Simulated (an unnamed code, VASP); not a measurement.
# CuCl: VASP beside the unnamed code

One calculation is typed for both programs; each brings its own data sets and cutoff. How far apart do they land? The cell comes out of the VASP series on this material, whose earlier steps may have relaxed, scaled or displaced it; both programs get it as it stands.

Main program and level: unnamed code; plane waves, with VASP 6.6.1 beside it; band structure at LDA, spin-orbit coupling, single point at LDA, spin-orbit coupling and band structure at LDA.

### Step 1. Starting point

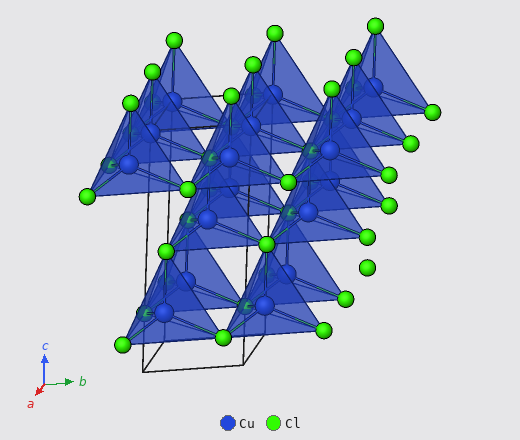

Start, viewed slightly off an axis; copper blue, chlorine green. 2×2×1 cells are drawn. This picture shows the conventional cell, with its axes. Bonds to atoms that aren't drawn are left out. Some periodic images of atoms are drawn too.

Coordinates:

```cif
data_structure
_symmetry_space_group_name_H-M 'P 1'
_symmetry_Int_Tables_number 1
_cell_length_a 3.7837
_cell_length_b 3.7837
_cell_length_c 3.7837
_cell_angle_alpha 60.886
_cell_angle_beta 60.886
_cell_angle_gamma 60.886
_cell_volume 39.07
loop_
_atom_site_label
_atom_site_type_symbol
_atom_site_fract_x
_atom_site_fract_y
_atom_site_fract_z
_atom_site_occupancy
Cu1 Cu 0.98966 0.98966 0.98966 1
Cl2 Cl 0.24334 0.24334 0.24334 1
```

### Step 2. The unnamed code: band structure, LDA, spin-orbit coupling

The unnamed code runs on its fully relativistic PAW (standard-fr) files.

Levels along a path test the potential and the projectors away from the mesh points.

Contents of input.yaml:

```yaml
crystal:
  lattice:
    - [1.917159045, 1.10687229, 3.06856]
    - [-1.917159045, 1.10687229, 3.06856]
    - [0.0, -2.213744581, 3.06856]
  atoms:
    - { symbol: Cu, position: [0.989664983, 0.989664983, 0.989664983] }
    - { symbol: Cl, position: [0.243335017, 0.243335017, 0.243335017] }
hamiltonian:
  xc: lda
  pseudopotentials: { kind: paw_fr }
magnetization:
  noncollinear: true
  spin_orbit: true
kpoints:
  mp_grid: { grid: [10, 10, 10] }
  band_path:
    path:
      - [0.0, 0.0, 0.0]
      - [0.13333, 0.0, 0.0]
      - [0.3, 0.0, 0.0]
      - [0.46667, 0.0, 0.0]
      - [0.5, 0.05068, -0.05068]
      - [0.5, 0.13515, -0.13515]
      - [0.5, 0.21962, -0.21962]
      - [0.71371, 0.5, 0.28629]
      - [0.63151, 0.5, 0.36849]
      - [0.54932, 0.5, 0.45068]
      - [0.46667, 0.46667, 0.46667]
      - [0.3, 0.3, 0.3]
      - [0.13333, 0.13333, 0.13333]
      - [0.0, 0.0, 0.0]
      - [0.12557, 0.0, -0.12557]
      - [0.22602, 0.0, -0.22602]
      - [0.35159, 0.0, -0.35159]
      - [0.59864, 0.40136, 0.0]
      - [0.55754, 0.44246, 0.0]
      - [0.51644, 0.48356, 0.0]
      - [0.51644, 0.51644, 0.03379]
      - [0.55754, 0.55754, 0.11826]
      - [0.59864, 0.59864, 0.20273]
      - [0.61508, 0.61508, 0.26985]
      - [0.57398, 0.57398, 0.35205]
      - [0.53288, 0.53288, 0.43424]
      - [0.5, 0.0, 0.0]
      - [0.5822, 0.12557, 0.12557]
      - [0.66439, 0.25114, 0.25114]
      - [0.74659, 0.3767, 0.3767]
    npoints: 1
scf:
  occupations: { method: gaussian, width: 0.02 }
  n_extra_bands: 14
output:
  forces: true
  stress: true
  eigenvalues: true
  write_density: true
  write_potential: true
  elf: true
  volumetric_format: npy
```

On the command line:

```console
dft run input.yaml --threads 2 --pin off --max-ram 4608MiB --backend cpu --events-out ev --progress --plain --runs-dir out
```

Numbers of over 12 decimals in the logs are rounded to 6 here.

The program printed:

```text
scf.n_extra_bands = 14 over 26 filled bands (N_el = 26.0): the run solves 40 bands
Engine: dft, aarch64-unknown-linux-gnu
Pseudopotentials: kind: paw_fr
Pseudopotential: Cu, paw_fr, valence charge 19, recommended cutoff 420 eV (normal), Cu.paw#standard-fr
Pseudopotential: Cl, paw_fr, valence charge 7, recommended cutoff 420 eV (normal), Cl.paw#standard-fr
Functional definition: SPW92
  exchange = slater_x
  correlation = pw_c
non-collinear run that drives no moment, with spin-orbit: no starting moment large enough to seed its density (crystal.atoms[].spin), no starting occupations that ask for one, no magnetisation constraint and no magnetic field, so the semilocal B_xc is pinned to zero
Crystal: 2 atoms, lattice volume = 39.070 Å³
Basis set: ecut = 420 eV, 749 PW (Γ)
Bands: 40, of which v1, the nominal top of the filled ones, is band 26 counted from 1 (25 counted from 0)
Symmetry: 6 space group operations + 6 with time reversal
Magnetic group: BNS 160.66 (UNI 1296), of the structure as read, at distance tolerance 3.4e-5 Å
k-points: 116 of 1000 (time reversal used)
Projection manifold: j_resolved (fully-relativistic pseudo-atomic orbitals)
Non-local potential: Cu, projectors of the file, l = 0: 3, l = 1: 4, l = 2: 6, l = 3: 2
Non-local potential: Cl, projectors of the file, l = 0: 2, l = 1: 4, l = 2: 4
PAW form: soft (Blöchl's): semilocal exchange-correlation on the pseudo side does not see the compensation charge
PAW frozen core: Cu, regenerated for the run's functional, and the local potential with it (the file was generated under x = pbe(κ = 0.804, μ = 0.219515), c = pbe(β = 0.066725))
PAW frozen core: Cl, regenerated for the run's functional, and the local potential with it (the file was generated under x = pbe(κ = 0.804, μ = 0.219515), c = pbe(β = 0.066725))
PAW one-centre angular grid: Cu, 590 points (default); XC on 64 Gauss nodes
PAW one-centre angular grid: Cl, 110 points (default); XC on 64 Gauss nodes
Initial density: superposition of atomic densities (chi_scale 0.1, normalization cell, long waves kept (reshape's long-wave potential 0.00 eV rms))
Initial wavefunctions: pseudopotential atomic-orbital guess
Functional: x = slater, c = lda
SCF iter   1: F=—  HF=-7601.636750 eV  |F-HF|=—  |Δ(HF+E_count)|=         —  Δρ=8.60e-2  dr2=2.83e0  dr2_m=0.00e0 (ungated)  ethr=3.10e-3  |M|=0.00e0 ∫|m|=0.00e0 μB  |m|>n=0.0e0 m-floor=0.0e0 τ_xc=0.0e0  β_m=0.30  ⟨swp⟩=7.0  Hψ=22940  notcnv=0  defer=188
preconditioner: auto → none  [insulator: Δε(μ)=1.536 eV  Ē_g=14.027 eV  σ=0.020 eV  W_gap=1.00  n_scr=14 (ndim 8)  ℏωp=25.2 eV  f_vac=0.089  D(μ)=0.00/eV (n_scr^D=0)  ε∞_Penn≈4.2]
SCF iter   2: F=—  HF=-7600.924895 eV  |F-HF|=—  |Δ(HF+E_count)|=   7.12e-1  Δρ=4.13e-2  dr2=2.51e-1  dr2_m=0.00e0 (ungated)  ethr=3.10e-3  |M|=0.00e0 ∫|m|=0.00e0 μB  |m|>n=0.0e0 m-floor=0.0e0 τ_xc=0.0e0  β_m=0.27  ⟨swp⟩=3.2  Hψ=9565  notcnv=0  defer=844
SCF iter   3: F=—  HF=-7600.842158 eV  |F-HF|=—  |Δ(HF+E_count)|=   8.27e-2  Δρ=1.31e-2  dr2=5.17e-2  dr2_m=0.00e0 (ungated)  ethr=9.65e-4  |M|=0.00e0 ∫|m|=0.00e0 μB  |m|>n=0.0e0 m-floor=0.0e0 τ_xc=0.0e0  β_m=0.37  ⟨swp⟩=2.1  Hψ=7732  notcnv=0  defer=844
SCF iter   4: F=—  HF=-7600.839347 eV  |F-HF|=—  |Δ(HF+E_count)|=   2.81e-3  Δρ=9.98e-3  dr2=1.35e-2  dr2_m=0.00e0 (ungated)  ethr=1.99e-4  |M|=0.00e0 ∫|m|=0.00e0 μB  |m|>n=0.0e0 m-floor=0.0e0 τ_xc=0.0e0  β_m=0.54  ⟨swp⟩=2.5  Hψ=6652  notcnv=0  defer=844
SCF iter   5: F=—  HF=-7600.847408 eV  |F-HF|=—  |Δ(HF+E_count)|=   8.06e-3  Δρ=3.61e-3  dr2=2.21e-3  dr2_m=0.00e0 (ungated)  ethr=5.20e-5  |M|=0.00e0 ∫|m|=0.00e0 μB  |m|>n=0.0e0 m-floor=0.0e0 τ_xc=0.0e0  β_m=0.66  ⟨swp⟩=2.0  Hψ=7340  notcnv=0  defer=844
SCF iter   6: F=—  HF=-7600.848344 eV  |F-HF|=—  |Δ(HF+E_count)|=   9.36e-4  Δρ=1.71e-4  dr2=4.97e-6  dr2_m=0.00e0 (ungated)  ethr=8.49e-6  |M|=0.00e0 ∫|m|=0.00e0 μB  |m|>n=0.0e0 m-floor=0.0e0 τ_xc=0.0e0  β_m=0.76  ⟨swp⟩=2.0  Hψ=5736  notcnv=0  defer=844
SCF iter   7: F=—  HF=-7600.848345 eV  |F-HF|=—  |Δ(HF+E_count)|=   5.65e-7  Δρ=2.37e-5  dr2=1.69e-7  dr2_m=0.00e0 (ungated)  ethr=1.91e-8  |M|=0.00e0 ∫|m|=0.00e0 μB  |m|>n=0.0e0 m-floor=0.0e0 τ_xc=0.0e0  β_m=0.75  ⟨swp⟩=2.6  Hψ=6878  notcnv=0  defer=844
SCF iter   8: F=-7600.848345 eV  HF=-7600.848345 eV  |F-HF|=2.19e-8  |Δ(HF+E_count)|=   4.71e-8  Δρ=8.48e-6  dr2=2.77e-8  dr2_m=0.00e0 (ungated)  ethr=3.85e-10  |M|=0.00e0 ∫|m|=0.00e0 μB  |m|>n=0.0e0 m-floor=0.0e0 τ_xc=0.0e0  ⟨swp⟩=14.1  Hψ=30475  notcnv=0
SCF 1 converged in 8 iterations: F = -7600.848345 eV  dr2 = 2.77e-8
  greatest PAW one-centre occupation: 1.000 electrons in one spin orbital (limit 2), on the Cu atom at site 0 (counted from 0), in its partial waves of l = 0
NSCF: frozen V_eff on 30 k-points
SCF converged after 8 iterations
Magnetization: |M| = 0.0000 μB,  M = (+0.0000, +0.0000, +0.0000) μB
Absolute magnetization: 0.0000 μB (∫|m|)
  site 0: m = (+0.0000, +0.0000, +0.0000) μB, |m| = 0.0000 μB  (R = 0.96 Å)
  site 1: m = (+0.0000, +0.0000, +0.0000) μB, |m| = 0.0000 μB  (R = 0.96 Å)
Free energy (F): -7600.848345 eV
Harris-Foulkes:  -7600.848345 eV  (|F-HF|=2.19e-8)
Internal energy: -7600.848345 eV  (E = F + TS)
E sigma→0 (E₀):  -7600.848345 eV
Fermi energy:    7.367724 eV
--- Per-component energies (eV) ---
  E_band       = -522.295243
  E_kinetic    = 461.883439
  E_local      = -5846.804293  (includes V_loc(G=0)·N_el)
  E_nonlocal   = 440.556502
  E_hartree    = 2565.868440
  E_xc         = -192.104129
  E_vxc        = -233.229416  (∫ρ·V_xc dr)
  E_paw        = -2232.953860  (= ΣΔE_a)
  E_vpaw       = -476.428874  (= ΣTr[D̂ρ^β])
  E_aug_tail   = 0.000302  (compensation charges beyond the density's cutoff)
  E_ewald      = -2797.937703
  E_core_change = 0.642956  (= ΣΔE_core)
  E_smearing   = -0.000000  (= −TS)
  E_closure    = 0.000000  (closes the sum)
  Σ components = -7600.848345   (vs F -7600.848345, Δ=0.00e0)
--- Forces (eV/Å), atoms counted from 1 ---
  atom   1  Cu     0.00000000    -0.00000000     0.00204206
  atom   2  Cl    -0.00000000     0.00000000    -0.00213008
  max |Σ_I F_I| component: 8.80e-5 eV/Å
--- Stress (GPa, compression-positive) ---
       -6.174255       0.000000      -0.000000
        0.000000      -6.174255      -0.000000
        0.000000      -0.000000      -5.199858
  P = ⅓ Tr σ = -5.8495 GPa (-58.495 kbar)
--- Band table (eV; the first three rows and the last of 116) ---
  k-point 0: bands = [... 22 lower, 7.1089, 7.1089, 7.1902, 7.1902, 7.5452, 7.5452, 13.5663, 13.5663, ... 10 higher]
  k-point 1: bands = [... 22 lower, 7.0226, 7.0720, 7.1127, 7.1173, 8.0565, 8.0579, 13.4062, 13.4113, ... 10 higher]
  k-point 2: bands = [... 22 lower, 6.8612, 6.9451, 6.9801, 6.9880, 8.8711, 8.8722, 13.0794, 13.0833, ... 10 higher]
  k-point 115: bands = [... 22 lower, 6.4857, 6.4857, 6.6215, 6.6215, 9.8084, 9.8084, 13.9612, 13.9612, ... 10 higher]
```

Wall time 52 s (2 threads of Arm Neoverse N1, shared host); peak memory 0.61 GiB; 1.7 min of CPU time.

In the SCF lines HF is the Harris–Foulkes energy and dr2 the Hartree energy of the density residual, in eV; the loop may stop once dr2 is under the threshold and the program's other checks hold. Hψ counts applications of the Hamiltonian.

### Step 3. VASP: band structure, LDA, spin-orbit coupling

The same cell, functional (in two slightly different forms), mesh and smearing now go to VASP, with its own data sets and cutoff.

Lines of VASP's logs that name or quote its potential files are left out.

Contents of INCAR:

```
SYSTEM = CuCl
PREC = Accurate
ENCUT = 400
EDIFF = 1E-06
NELM = 100
ISMEAR = 0
SIGMA = 0.02
LREAL = .FALSE.
ALGO = Normal
GGA = CA
LNONCOLLINEAR = .TRUE.
MAGMOM = 0 0 0 0 0 0
NBANDS = 30
GGA_COMPAT = .FALSE.
LASPH = .TRUE.
LSORBIT = .TRUE.
LMAXMIX = 4
LORBIT = 11
LWAVE = .FALSE.
LCHARG = .FALSE.
KPAR = 4
ISIF = 2
```

Contents of POSCAR:

```
CuCl
1.0
    1.9171590450      1.1068722900      3.0685600000
   -1.9171590450      1.1068722900      3.0685600000
    0.0000000000     -2.2137445810      3.0685600000
Cu Cl
1 1
Direct
    0.9896649830      0.9896649830      0.9896649830
    0.2433350170      0.2433350170      0.2433350170
```

Contents of KPOINTS:

```
Automatic mesh
0
Gamma
10 10 10
0 0 0
```

Contents of KPOINTS_OPT:

```
Line mode
16
Line-mode
Reciprocal
  0.00000000   0.00000000   0.00000000 GAMMA
  0.50000000   0.00000000   0.00000000 L

  0.50000000   0.00000000   0.00000000 L
  0.50000000   0.25340969  -0.25340969 B1

  0.74659031   0.50000000   0.25340969 B
  0.50000000   0.50000000   0.50000000 Z

  0.50000000   0.50000000   0.50000000 Z
  0.00000000   0.00000000   0.00000000 GAMMA

  0.00000000   0.00000000   0.00000000 GAMMA
  0.37670484   0.00000000  -0.37670484 X

  0.62329516   0.37670484   0.00000000 Q
  0.50000000   0.50000000   0.00000000 F

  0.50000000   0.50000000   0.00000000 F
  0.62329516   0.62329516   0.25340969 P1

  0.62329516   0.62329516   0.25340969 P1
  0.50000000   0.50000000   0.50000000 Z

  0.50000000   0.00000000   0.00000000 L
  0.74659031   0.37670484   0.37670484 P
```

PAW data sets: Cu and Cl (LDA family, release 64).

On the command line:

```console
mpirun -np 4 vasp_ncl
```

The program printed:

```text
[banner, memory and clock lines left out]
running    4 mpi-ranks, on    1 nodes
 distrk:  each k-point on    1 cores,    4 groups
 distr:  one band on    1 cores,    1 groups

 POSCAR found type information on POSCAR CuCl
 POSCAR found :  2 types and       2 ions
 LDA part: xc-table for (Slater(with rela. corr.)+CA(PZ))
 , standard interpolation
 POSCAR, INCAR and KPOINTS ok, starting setup
 FFT: planning ... GRIDC
 FFT: planning ... GRID_SOFT
 FFT: planning ... GRID
 WAVECAR not read
 entering main loop
       N       E                     dE             d eps       ncg     rms          rms(c)
DAV:   1     0.148884430272E+03    0.14888E+03   -0.66280E+03 13246   0.124E+03
DAV:   2     0.111085918594E+02   -0.13778E+03   -0.12765E+03 13848   0.297E+02
DAV:   3    -0.706611503760E+01   -0.18175E+02   -0.17565E+02 16180   0.122E+02
DAV:   4    -0.793838593532E+01   -0.87227E+00   -0.86834E+00 17354   0.272E+01
DAV:   5    -0.797761119276E+01   -0.39225E-01   -0.39217E-01 18670   0.542E+00    0.571E+00
DAV:   6    -0.784364410171E+01    0.13397E+00   -0.18087E+00 17324   0.392E+01    0.334E+00
DAV:   7    -0.774758533546E+01    0.96059E-01   -0.57636E-01 17418   0.220E+01    0.189E+00
DAV:   8    -0.774277686637E+01    0.48085E-02   -0.14674E-02 19280   0.121E+00    0.619E-01
DAV:   9    -0.774115508500E+01    0.16218E-02   -0.42481E-03 19724   0.196E+00    0.687E-02
DAV:  10    -0.774120418994E+01   -0.49105E-04   -0.57316E-04 19112   0.255E-01    0.435E-02
DAV:  11    -0.774120449765E+01   -0.30771E-06   -0.43851E-05 21446   0.150E-01    0.149E-02
DAV:  12    -0.774120541447E+01   -0.91682E-06   -0.79904E-06 18082   0.320E-02
   1 F= -.77412054E+01 E0= -.77412054E+01  d E =-.467937E-16  mag=    -0.0000     0.0000     0.0000
 Start KPOINTS_OPT (optional k-point list driver)
k-point batch [1-144\144]
       N       E                     dE             ncg
DAV:   1     0.211337033216E+05   -0.43099E+05     8684
DAV:   2     0.144461389180E+04   -0.19689E+05     9114
DAV:   3    -0.118419553077E+04   -0.26288E+04    10482
DAV:   4    -0.131182888090E+04   -0.12763E+03    11120
DAV:   5    -0.131756261402E+04   -0.57337E+01    12262
DAV:   6    -0.131775192377E+04   -0.18931E+00    11996
DAV:   7    -0.131775418346E+04   -0.22597E-02    12404
DAV:   8    -0.131775420810E+04   -0.24647E-04     9376
DAV:   9    -0.131775420890E+04   -0.80071E-06     6688
```

Parts of OUTCAR (step 3):

```text
ion  position               nearest neighbor table
   1  0.990  0.990  0.990-   2 2.33   2 2.33   2 2.33   2 2.34
   2  0.243  0.243  0.243-   1 2.33   1 2.33   1 2.33   1 2.34

  LATTYP: Found a trigonal (rhomboedric) cell.
 ALAT       =     3.7837449100
 COS(alpha) =     0.4865447700

 Subroutine GETGRP returns: Found  6 space group operations
 (whereof  6 operations were pure point group operations)

The static configuration has the point symmetry C_3v.

 Found    220 irreducible k-points:

   k-points           NKPTS =    220   k-points in BZ     NKDIM =    220   number of bands    NBANDS=     30

   dimension x,y,z NGX =    28 NGY =   28 NGZ =   28
   dimension x,y,z NGXF=    56 NGYF=   56 NGZF=   56

   ENCUT  =  400.0 eV  29.40 Ry    5.42 a.u.   6.17  6.17  6.17*2*pi/ulx,y,z

   NELECT =      18.0000    total number of electrons

 k-points in reciprocal lattice and weights: Automatic mesh
   0.00000000  0.00000000  0.00000000       0.001
   0.10000000  0.00000000  0.00000000       0.003
  -0.10000000 -0.00000000  0.00000000       0.003
   0.20000000  0.00000000  0.00000000       0.003
  -0.20000000 -0.00000000  0.00000000       0.003
   0.30000000  0.00000000 -0.00000000       0.003
  -0.30000000 -0.00000000  0.00000000       0.003
   0.40000000  0.00000000 -0.00000000       0.003
  -0.40000000  0.00000000  0.00000000       0.003
[...]
-0.40000000  0.50000000  0.40000000       0.006
   0.50000000  0.50000000  0.50000000       0.001

 average (electrostatic) potential at core
       1 -66.9702       2 -97.1261

 E-fermi :   3.8369

 k-point     1 :       0.0000    0.0000    0.0000
  band No.  band energies     occupation
    ...
     14       3.6399      1.00000
     15       3.6527      1.00000
     16       3.6527      1.00000
     17       3.7345      1.00000
     18       3.7345      1.00000
     19       4.1172      0.00000
     20       4.1172      0.00000
     21      10.2250      0.00000
     22      10.2250      0.00000
     23      10.3273      0.00000
    ...

 k-point     2 :       0.1000    0.0000    0.0000
  band No.  band energies     occupation
    ...
     14       3.3589      1.00000
     15       3.5666      1.00000
     16       3.6160      1.00000
     17       3.6572      1.00000
     18       3.6619      1.00000
     19       4.6238      0.00000
     20       4.6252      0.00000
     21      10.0542      0.00000
     22      10.0594      0.00000
     23      10.4263      0.00000
    ...

 k-point     3 :      -0.1000   -0.0000    0.0000
  band No.  band energies     occupation
    ...
     14       3.3589      1.00000
     15       3.5666      1.00000
     16       3.6160      1.00000
     17       3.6572      1.00000
     18       3.6619      1.00000
     19       4.6238      0.00000
     20       4.6252      0.00000
     21      10.0542      0.00000
     22      10.0594      0.00000
     23      10.4263      0.00000
    ...

  Total       -1.5508459     -1.5508459     -1.3180731      0.0000000      0.0000000      0.0000000
  in kB      -63.5971573    -63.5971572    -54.0515979      0.0000000      0.0000000      0.0000000
  external PRESSURE =     -60.4153041 kB  Pullay stress =       0.0000000 kB

  energy-cutoff  :      400.00
  volume of cell :       39.07
      direct lattice vectors                 reciprocal lattice vectors
     1.917159045  1.106872290  3.068560000     0.260802567  0.150574432  0.108628586
    -1.917159045  1.106872290  3.068560000    -0.260802567  0.150574432  0.108628586
     0.000000000 -2.213744581  3.068560000     0.000000000 -0.301148864  0.108628586

 POSITION                                       TOTAL-FORCE (eV/Angst)
 -----------------------------------------------------------------------------------
      0.00000     -0.00000      9.11054         0.000000     -0.000000      0.001013
      0.00000     -0.00000      2.24006         0.000000      0.000000     -0.001013
 -----------------------------------------------------------------------------------
    total drift:                               -0.000000     -0.000000     -0.000477

  FREE ENERGIE OF THE ION-ELECTRON SYSTEM (eV)
  ---------------------------------------------------
  free  energy   TOTEN  =        -7.7412054145 eV

  energy  without entropy=       -7.7412054145  energy(sigma->0) =       -7.74120541

 Spin-Orbit-Coupling matrix elements
 Ion:    1  E_soc:     -0.0093053
 Ion:    2  E_soc:     -0.0032101

 total charge
# of ion       s       p       d       tot
------------------------------------------
    1        0.290   0.270   9.380   9.940
    2        1.581   3.468   0.000   5.049
--------------------------------------------------
tot          1.871   3.737   9.380  14.989

 magnetization (x)
# of ion       s       p       d       tot
------------------------------------------
    1        0.000   0.000   0.000   0.000
    2       -0.000   0.000   0.000  -0.000
--------------------------------------------------
tot         -0.000   0.000   0.000   0.000

 magnetization (y)
# of ion       s       p       d       tot
------------------------------------------
    1        0.000   0.000   0.000   0.000
    2       -0.000   0.000   0.000  -0.000
--------------------------------------------------
tot         -0.000   0.000   0.000   0.000

 magnetization (z)
# of ion       s       p       d       tot
------------------------------------------
    1        0.000   0.000   0.000   0.000
    2        0.000   0.000   0.000   0.000
--------------------------------------------------
tot          0.000   0.000   0.000   0.000

[... 3 further parts left out ...]
```

The run ends at a pressure of -6.04 GPa, with forces up to 0.0010 eV/Å.

[end of part 1 of 2]

[Lines on the potential files, build, host, timing and source positions are cut from VASP's logs without a mark.]

[Logs are printed without paths, hosts, clocks, repeated set-up lines and the standing remarks that a program may print on its own settings, such as how far it seeks lower states.]

[Hosts, paths, dates, database ids (printed as entryN), source tags and the programs' standing remarks are cut or masked in the printed files.]
